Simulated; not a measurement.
# Which axis? Three views of Ge

Ge in the tetragonal space group P4₃2₁2, with a = 5.861 Å and c = 6.861 Å. The picture shows the structure after relaxing cell and atoms with PBEsol with D3(BJ) dispersion.

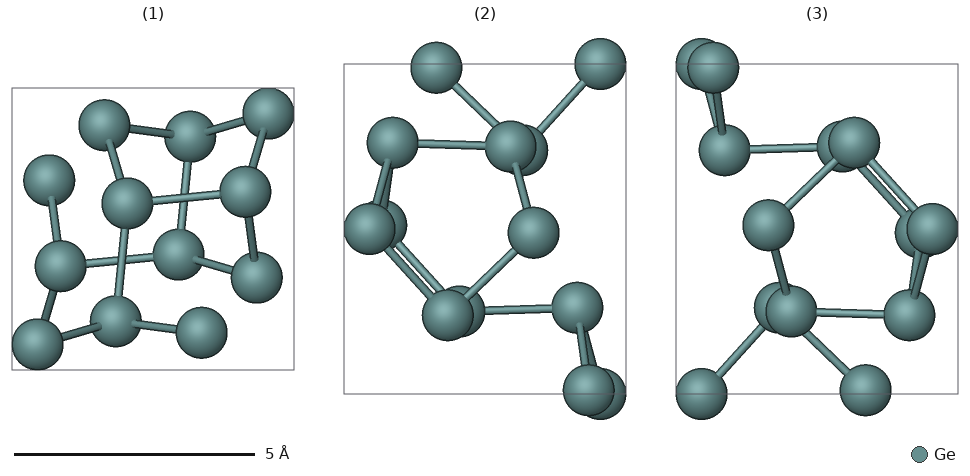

## Exercises

1. Which panel looks down c?

## Answers

1. Panel (1). Down c the outline of a tetragonal cell is a square, 5.86 Å on a side. The other two show rectangles of 5.86 by 6.86 Å.

Ge normally takes another structure (Fd3̄m).

The underlying crystal structure is not the ambient form of Ge, or its cell was measured under non-ambient conditions.

Run time: 24 s on 8 threads of Arm Neoverse V2, shared host (cell relaxation, PBEsol+D3(BJ), Ge, 12 atoms, k-mesh 4×4×4, cutoff 420 eV).
